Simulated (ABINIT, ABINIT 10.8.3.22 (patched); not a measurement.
## A GW run on Diamond (Fd-3m, 2 atoms a cell) in ABINIT, with inputs changed

Aim: change inputs of a GW run on Diamond (Fd-3m, 2 atoms a cell) and see what moves.

Program: ABINIT 10.8.3.22 (patched build). Level of theory: PBE and many-body steps on it, plane waves. Results are calculated unless marked as measured.

### 1. The structure

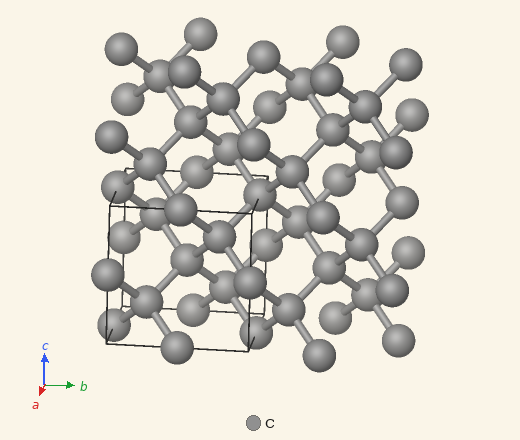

Start, viewed slightly off an axis; carbon grey. 1×2×2 cells are drawn. This picture shows the conventional cell, with its axes. Some periodic images of atoms are drawn too.

The cell and positions come from the Crystallography Open Database and are kept as given unless a step says otherwise.

### 2. Screening, 6×6×6 mesh, 37 bands, screening to 152.4 eV

This step: ABINIT 10.8.3.22 (patched build); RPA screening on PBE, plane waves, norm-conserving pseudopotentials.

The RPA dielectric matrix is built and inverted for each q.

The input, run.abi:

```
acell 3*1.0 Angstrom
rprim 
  -0.000000000000 1.783370000000 1.783370000000
  1.783370000000 -0.000000000000 1.783370000000
  1.783370000000 1.783370000000 0.000000000000
ntypat 1
znucl 6
natom 2
typat 1 1
xred 
  -0.000000000000 0.000000000000 0.000000000000
  0.250000000000 0.250000000000 0.250000000000
pp_dirpath "pseudos"
pseudos "C.upf"
ecut 37
ngkpt 6 6 6
nshiftk 1
shiftk 0 0 0
kptopt 1
chksymbreak 0
istwfk *1
occopt 1
irdwfk 1
optdriver 3
nband 37
ecuteps 5.6
inclvkb 2
awtr 1
symchi 1
indata_prefix "in"
outdata_prefix "out"
tmpdata_prefix "tmp"
```

The run is started by

```
$ abinit run.abi > log
```

The program printed:

```text
.Version 10.8.3.22 of ABINIT. v10.8.2 released Aug 2026.

 Symmetries : space group Fd -3 m (#227); Bravais cF (face-center cubic)
[... echo of the input left out ...]
== DATASET  1 ==================================================================
-   mpi_nproc: 1, omp_nthreads: -1 (-1 if OMP is not activated)

--- !DatasetInfo
iteration_state: {dtset: 1, }
dimensions: {natom: 2, nkpt: 16, mband: 37, nsppol: 1, nspinor: 1, nspden: 1, mpw: 869, }
cutoff_energies: {ecut:  37.0, pawecutdg:  -1.0, }
electrons: {nelect:   8.00000000E+00, charge:   0.00000000E+00, occopt:   1.00000000E+00, tsmear:   1.00000000E-02, }

 SCREENING: Calculation of the susceptibility and dielectric matrices

 Based on a program developped by R.W. Godby, V. Olevano, G. Onida, and L. Reining.
 Incorporated in ABINIT by V. Olevano, G.-M. Rignanese, and M. Torrent.
.Using double precision arithmetic ; gwpc =  8

[... cell and pseudopotentials left out ...]
--------------------------------------------------------------------------------

 ==== K-mesh for the wavefunctions ====
 Number of points in the irreducible wedge :    16
[... list of points left out ...]
 Together with 48 symmetry operations and time-reversal symmetry
 yields   216 points in the full Brillouin Zone.

 ==== Q-mesh for the screening function ====
 Number of points in the irreducible wedge :    16
[... list of points left out ...]
 Together with 48 symmetry operations and time-reversal symmetry
 yields   216 points in the full Brillouin Zone.

 setmesh: FFT mesh size selected  =    20x   20x   20
          total number of points  =         8000

 vcoul_init : cutoff-mode = AUXILIARY_FUNCTION
 q-points for optical limit:   1
     1)      0.000010    0.000020    0.000030

- screening: taking advantage of time-reversal symmetry
- Maximum band index for partially occupied states nbvw = 4
- Remaining bands to be divided among processors   nbcw = 33
- Number of bands treated by each node ~33

 Number of electrons calculated from density =    8.0000; Expected =    8.0000
 average of density, n =  0.104505
 r_s =    1.3170
 omega_plasma =   31.1835 [eV]

 calculating chi0 at frequencies [eV] :
  1    0.000000E+00    0.000000E+00
  2    0.000000E+00    3.118352E+01

--------------------------------------------------------------------------------
  q-point number  1        q = ( 0.000000, 0.000000, 0.000000) [r.l.u.]
--------------------------------------------------------------------------------
[... chi0 elements left out ...]
 For q-point:  0.000010 0.000020 0.000030
  dielectric constant =   5.7512
  dielectric constant without local fields =   6.1844

  Average fulfillment of the sum rule on Im[epsilon] for q-point    1 :     75.84  [%]
[... wings left out ...]
  q-point number  2        q = ( 0.166667, 0.000000, 0.000000) [r.l.u.]
--------------------------------------------------------------------------------
[... chi0 elements left out ...]
  Average fulfillment of the sum rule on Im[epsilon] for q-point    2 :     93.29  [%]

 [... 14 further q-points ...]
```

Elapsed: 15 s, on 1 MPI rank of Arm Neoverse V2, shared host; peak memory 0.14 GiB.

This step gave:

| Item | Value |
| --- | --- |
| ε∞ with local fields, on this mesh, along the program's q direction | 5.751 |
| the same without local fields | 6.184 |
| plasma frequency | 31.18 eV |
| plane waves in the screening matrix | 59 |

Local fields lower ε∞ by 7 %. On a Γ-centred mesh this coarse the value itself is usually too large, while a short band sum pulls it down.

### 3. Base

The self-energy is evaluated for the states that the input lists, and the levels follow from it, in one-shot runs by the linearised quasiparticle equation.

This step: G0W0 on PBE, plane waves, norm-conserving pseudopotentials.

Changes to run.abi since step 2:

```diff
@@ -23,8 +23,17 @@
 irdwfk 1
-optdriver 3
+optdriver 4
 nband 37
+gwcalctyp 0
+ecutsigx 37
+symsigma 1
+nkptgw 2
+kptgw 
+  0.0000000000 0.0000000000 0.0000000000
+  0.3333333333 0.3333333333 0.0000000000
+bdgw 
+  2 7
+  3 6
 ecuteps 5.6
-inclvkb 2
-awtr 1
-symchi 1
+irdscr 1
+ppmodel 1
 indata_prefix "in"
```

The run is started by

```
$ abinit run.abi > log
```

The program printed:

```text
.Version 10.8.3.22 of ABINIT. v10.8.2 released Aug 2026.

 Symmetries : space group Fd -3 m (#227); Bravais cF (face-center cubic)
[... echo of the input left out ...]
== DATASET  1 ==================================================================
-   mpi_nproc: 1, omp_nthreads: -1 (-1 if OMP is not activated)

--- !DatasetInfo
iteration_state: {dtset: 1, }
dimensions: {natom: 2, nkpt: 16, mband: 37, nsppol: 1, nspinor: 1, nspden: 1, mpw: 869, }
cutoff_energies: {ecut:  37.0, pawecutdg:  -1.0, }
electrons: {nelect:   8.00000000E+00, charge:   0.00000000E+00, occopt:   1.00000000E+00, tsmear:   1.00000000E-02, }

 SIGMA: Calculation of the GW corrections

 Based on a program developped by R.W. Godby, V. Olevano, G. Onida, and L. Reining.
 Incorporated in ABINIT by V. Olevano, G.-M. Rignanese, and M. Torrent.
.Using double precision arithmetic ; gwpc =  8

[... cell and pseudopotentials left out ...]
--------------------------------------------------------------------------------

 ==== K-mesh for the wavefunctions ====
 Number of points in the irreducible wedge :    16
[... list of points left out ...]
 Together with 48 symmetry operations and time-reversal symmetry
 yields   216 points in the full Brillouin Zone.

 ==== Q-mesh for screening function ====
 Number of points in the irreducible wedge :    16
[... list of points left out ...]
 Together with 48 symmetry operations and time-reversal symmetry
 yields   216 points in the full Brillouin Zone.

 vcoul_init : cutoff-mode = AUXILIARY_FUNCTION
 q-points for optical limit:   1
     1)      0.000010    0.000020    0.000030
 setmesh: FFT mesh size selected  =    32x   32x   32
          total number of points  =        32768

 Number of electrons calculated from density =    8.0000; Expected =    8.0000
 average of density, n =  0.104505
 r_s =    1.3170
 omega_plasma =   31.1835 [eV]

 === KS Band Gaps ===
  >>>> For spin  1
   Minimum direct gap =   5.6255 [eV], located at k-point      :   0.0000  0.0000  0.0000
   Fundamental gap    =   4.2072 [eV], Top of valence bands at :   0.0000  0.0000  0.0000
                                       Bottom of conduction at :   0.3333  0.3333  0.0000
 SIGMA fundamental parameters:
 PLASMON POLE MODEL  1
 number of plane-waves for SigmaX                  869
 number of plane-waves for SigmaC and W             59
 number of plane-waves for wavefunctions           869
 number of bands                                    37
 number of independent spin polarizations            1
 number of spinorial components                      1
 number of k-points in IBZ                          16
 number of q-points in IBZ                          16
 number of symmetry operations                      48
 number of k-points in BZ                          216
 number of q-points in BZ                          216
 number of frequencies for dSigma/dE                 9
 frequency step for dSigma/dE [eV]                0.25
 number of omega for Sigma on real axis              0
 max omega for Sigma on real axis  [eV]           0.00
 zcut for avoiding poles [eV]                     0.10

 EPSILON^-1 parameters (SCR file):
 dimension of the eps^-1 matrix on file             59
 dimension of the eps^-1 matrix used                59
 number of plane-waves for wavefunctions           869
 number of bands                                    37
 number of q-points in IBZ                          16
 number of frequencies                               2
 number of real frequencies                          1
 number of imag frequencies                          1

 matrix elements of self-energy operator (all in [eV])

 Perturbative Calculation

--- !SelfEnergy_ee
iteration_state: {dtset: 1, }
kpoint     : [   0.000,    0.000,    0.000, ]
spin       : 1
KS_gap     :    5.626
QP_gap     :    7.367
Delta_QP_KS:    1.741
data: !SigmaeeData |
     Band     E0 <VxcDFT>   SigX SigC(E0)      Z dSigC/dE  Sig(E)    E-E0       E
        2  10.293 -16.964 -19.357   1.871   0.832  -0.202 -17.398  -0.435   9.858
        3  10.293 -16.964 -19.357   1.871   0.832  -0.202 -17.398  -0.435   9.858
        4  10.293 -16.964 -19.357   1.871   0.832  -0.202 -17.398  -0.435   9.858
        5  15.918 -15.643  -9.471  -4.604   0.833  -0.200 -14.336   1.307  17.225
        6  15.918 -15.643  -9.471  -4.604   0.833  -0.200 -14.336   1.307  17.225
        7  15.918 -15.643  -9.471  -4.604   0.833  -0.200 -14.336   1.307  17.225

--- !SelfEnergy_ee
iteration_state: {dtset: 1, }
kpoint     : [   0.333,    0.333,    0.000, ]
spin       : 1
KS_gap     :    9.531
QP_gap     :   11.180
Delta_QP_KS:    1.649
data: !SigmaeeData |
     Band     E0 <VxcDFT>   SigX SigC(E0)      Z dSigC/dE  Sig(E)    E-E0       E
        3   4.969 -16.011 -20.351   3.332   0.818  -0.222 -16.836  -0.825   4.144
        4   4.969 -16.011 -20.351   3.332   0.818  -0.222 -16.836  -0.825   4.144
        5  14.500 -14.283  -8.788  -4.516   0.842  -0.188 -13.458   0.824  15.324
        6  18.110 -13.231  -7.036  -5.264   0.842  -0.188 -12.447   0.783  18.893

== END DATASET(S) ==============================================================
================================================================================

 -outvars: echo values of variables after computation  --------
           etotal      0.0000000000E+00
            nband          37
             nkpt          16
          spgroup         227
 [... the other variables as echoed above ...]

 Calculation completed.
```

The job ended after 3.4 s (1 MPI rank; peak memory 0.15 GiB).

This step gave:

```yaml
g0w0_gap_on_the_points_computed: 5.466 eV
starting_gap_on_the_mesh: 4.207 eV
k_of_the_valence_top: 0, 0, 0
k_of_the_conduction_bottom: 0.3333, 0.3333, 0
z_at_the_valence_top: 0.832
z_at_the_conduction_bottom: 0.842
least_direct_g0w0_gap_on_the_computed_points: 7.367 eV
```

The gap on the mesh goes from 4.21 eV to 5.47 eV, a correction of +1.26 eV.

### 4. Coulomb singularity

Changes to run.abi since step 3:

```diff
@@ -38,2 +38,3 @@
 ppmodel 1
+gw_icutcoul 3
 indata_prefix "in"
```

The run is started by

```
$ abinit run.abi > log
```

The program printed:

```text
.Version 10.8.3.22 of ABINIT. v10.8.2 released Aug 2026.

 Symmetries : space group Fd -3 m (#227); Bravais cF (face-center cubic)
[... echo of the input left out ...]
== DATASET  1 ==================================================================
-   mpi_nproc: 1, omp_nthreads: -1 (-1 if OMP is not activated)

--- !DatasetInfo
iteration_state: {dtset: 1, }
dimensions: {natom: 2, nkpt: 16, mband: 37, nsppol: 1, nspinor: 1, nspden: 1, mpw: 869, }
cutoff_energies: {ecut:  37.0, pawecutdg:  -1.0, }
electrons: {nelect:   8.00000000E+00, charge:   0.00000000E+00, occopt:   1.00000000E+00, tsmear:   1.00000000E-02, }

 SIGMA: Calculation of the GW corrections

 Based on a program developped by R.W. Godby, V. Olevano, G. Onida, and L. Reining.
 Incorporated in ABINIT by V. Olevano, G.-M. Rignanese, and M. Torrent.
.Using double precision arithmetic ; gwpc =  8

[... cell and pseudopotentials left out ...]
--------------------------------------------------------------------------------

 ==== K-mesh for the wavefunctions ====
 Number of points in the irreducible wedge :    16
[... list of points left out ...]
 Together with 48 symmetry operations and time-reversal symmetry
 yields   216 points in the full Brillouin Zone.

 ==== Q-mesh for screening function ====
 Number of points in the irreducible wedge :    16
[... list of points left out ...]
 Together with 48 symmetry operations and time-reversal symmetry
 yields   216 points in the full Brillouin Zone.

 vcoul_init : cutoff-mode = CRYSTAL
 q-points for optical limit:   1
     1)      0.000010    0.000020    0.000030
 setmesh: FFT mesh size selected  =    32x   32x   32
          total number of points  =        32768

 Number of electrons calculated from density =    8.0000; Expected =    8.0000
[...]
number of omega for Sigma on real axis              0
 max omega for Sigma on real axis  [eV]           0.00
 zcut for avoiding poles [eV]                     0.10

 EPSILON^-1 parameters (SCR file):
 dimension of the eps^-1 matrix on file             59
 dimension of the eps^-1 matrix used                59
 number of plane-waves for wavefunctions           869
 number of bands                                    37
 number of q-points in IBZ                          16
 number of frequencies                               2
 number of real frequencies                          1
 number of imag frequencies                          1

 matrix elements of self-energy operator (all in [eV])

 Perturbative Calculation

--- !SelfEnergy_ee
iteration_state: {dtset: 1, }
kpoint     : [   0.000,    0.000,    0.000, ]
spin       : 1
KS_gap     :    5.626
QP_gap     :    7.303
Delta_QP_KS:    1.677
data: !SigmaeeData |
     Band     E0 <VxcDFT>   SigX SigC(E0)      Z dSigC/dE  Sig(E)    E-E0       E
        2  10.293 -16.964 -18.846   1.660   0.837  -0.195 -17.149  -0.186  10.107
        3  10.293 -16.964 -18.846   1.660   0.837  -0.195 -17.149  -0.186  10.107
        4  10.293 -16.964 -18.846   1.660   0.837  -0.195 -17.149  -0.186  10.107
[...]
--- !SelfEnergy_ee
iteration_state: {dtset: 1, }
kpoint     : [   0.333,    0.333,    0.000, ]
spin       : 1
KS_gap     :    9.531
QP_gap     :   11.122
Delta_QP_KS:    1.590
data: !SigmaeeData |
     Band     E0 <VxcDFT>   SigX SigC(E0)      Z dSigC/dE  Sig(E)    E-E0       E
[...]
5  14.500 -14.283  -8.788  -4.305   0.846  -0.181 -13.275   1.008  15.508
        6  18.110 -13.231  -7.036  -5.053   0.846  -0.181 -12.264   0.967  19.076

== END DATASET(S) ==============================================================
================================================================================

 -outvars: echo values of variables after computation  --------
           etotal      0.0000000000E+00
            nband          37
             nkpt          16
          spgroup         227
 [... the other variables as echoed above ...]

 Calculation completed.
```

It took 3.3 s on 1 MPI rank; peak memory 0.15 GiB.

This step gave:

| Quantity | Value |
| --- | --- |
| G0W0 gap on the points computed | 5.401 eV |
| starting gap on the mesh | 4.207 eV |
| k of the valence top | 0, 0, 0 |
| k of the conduction bottom | 0.3333, 0.3333, 0 |
| Z at the valence top | 0.837 |
| Z at the conduction bottom | 0.846 |
| least direct G0W0 gap on the computed points | 7.303 eV |

Against G0W0 in ABINIT (6×6×6 mesh, 37 bands, screening to 152.4 eV, Godby-Needs plasmon pole), the gap moves by −0.065 eV.

### 5. The runs together

Times are wall times on 1 MPI rank of Arm Neoverse V2, shared host, good to a factor of about two. A run's time includes the screening step that it read.

| run | mesh | bands | screening cutoff (eV) | DFT gap (eV) | gap on the mesh (eV) | direct (eV) | ε∞ used | time |
| --- | --- | --- | --- | --- | --- | --- | --- | --- |
| base | 6×6×6 | 37 | 152.4 | 4.207 | 5.466 | 7.367 | 5.75 | 19 s |
| Coulomb singularity | 6×6×6 | 37 | 152.4 | 4.207 | 5.401 | 7.303 | 5.75 | 19 s |

### 6. What came out

```yaml
base: 5.466 eV
coulomb_singularity: 5.401 eV
known_limits: not at the basis limit; coarse k mesh
```

What this shows: Coulomb singularity: −0.065 eV against base (keys changed: gw_icutcoul). Bands and cutoff are finite, so the gap is not at the basis limit. The miss can reach some tenths of an eV and take either sign; the mesh is an error of its own. In the G0W0 runs levels were corrected at 2 k points alone, so a gap called «on the mesh» is the least over those, and an edge elsewhere would be missed. The 6×6×6 mesh is coarse for this cell, which bears on the long-range parts of exchange and screening.

[Paths, hosts, dates, memory and timing lines, banners, echoed tables and standing remarks are left out of the program output.]

[Logs are printed without paths, hosts, clocks, repeated set-up lines and the standing remarks that a program may print on its own settings, such as how far it seeks lower states.]

[Runs of the session that timed out or met a known fault of the program may be left out.]

[Hosts, paths, dates, database ids (printed as entryN), source tags and the programs' standing remarks are cut or masked in the printed files.]

[G0W0 gaps are taken among the corrected bands and points alone; a level outside them can change the order at an edge.]

[Where the unnamed code stands beside ABINIT at settings called matched, ABINIT's density can come from a denser mesh and the files from another edition; pairs whose starting gaps differed by over 0.03 eV were left out, so agreement reads better than it is.]
